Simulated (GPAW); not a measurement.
# The K absorption edge of Li

Li, cubic, space group Fm3̄m (No. 225), a = 4.404 Å. Nearest to the absorbing atom are 12 Li at 3.11 Å. The Li K edge was computed with LDA in GPAW, from dipole transitions into the empty bands. One of the 8 atoms of the repeated cell carries a core hole, and the excited electron sits in the lowest empty state. The lines are broadened by a Gaussian of 0.9 eV full width that widens to 3.5 eV at 25 eV.

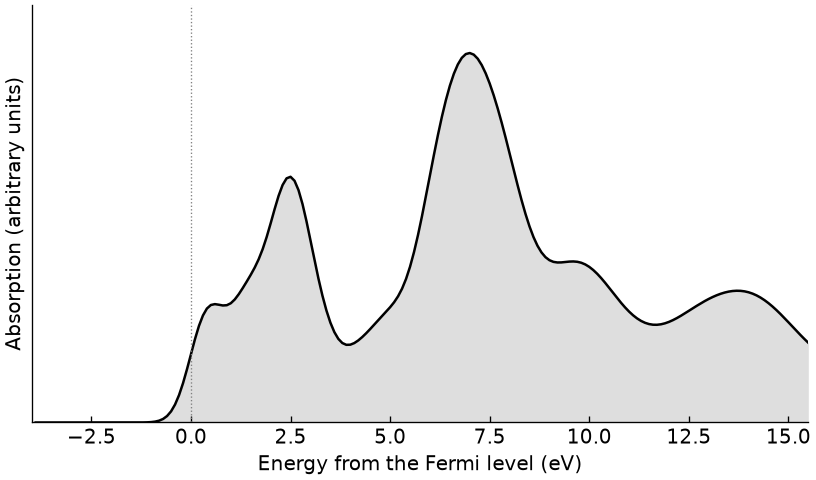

**At what energy does the absorption peak in the range shown?** 7.0 eV above the Fermi level.

**Where does the second highest maximum lie, and how high is it beside the highest?** At 2.5 eV, with 67 % of the height.

The cell is small for a core hole: its images are 6.2 Å away. Li normally takes another structure (Im3̄m).

The underlying crystal structure is not the ambient form of Li, or its cell was measured under non-ambient conditions.

What the underlying runs cost (GPAW, LDA, Li, cutoff 500 eV), all on 4 MPI ranks of Intel Xeon Platinum 8559C (Emerald Rapids), shared host:

| run | atoms | k-mesh | spectrum's k-mesh | empty bands | core hole | wall time |
| --- | --- | --- | --- | --- | --- | --- |
| SCF | 1 | 10×10×10 | – | – | – | 3.2 s |
| core-level spectrum | 8 | 5×5×5 | 6×6×6 | 104 | XCH | 24 s |
